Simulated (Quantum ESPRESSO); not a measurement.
# Counting the atoms in a cell of KNiF₃

KNiF₃ (space group Pm3̄m, No. 221), with a = 3.973 Å. Cell and atoms were relaxed with PBEsol in Quantum ESPRESSO.

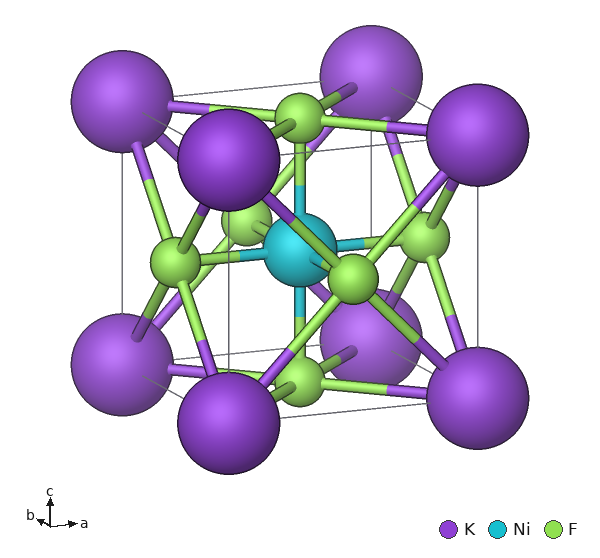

An atom on a face belongs half to this cell, one on an edge a quarter and one at a corner an eighth, since the neighbouring cells share it. That gives:

```
element        place  drawn  share of each  atoms
      K  at a corner      8            1/8      1
     Ni       inside      1              1      1
      F    on a face      6            1/2      3
```

So the cell holds 1 K, 1 Ni and 3 F, which is one formula unit of KNiF₃.

Its volume is 62.73 Å³ and the atoms in it weigh 154.79 u, so the density is 154.79 × 1.6605 / 62.73 = 4.10 g/cm³.

The run (Quantum ESPRESSO's pw.x, cell relaxation, PBEsol, spin-polarised, KNiF3, 10 atoms, k-mesh 4×4×4, cutoff 1333.4 eV) took 9.9 min on 4 MPI ranks of Arm Neoverse V1, shared host.

[This study's Quantum ESPRESSO runs used version 7.5.]
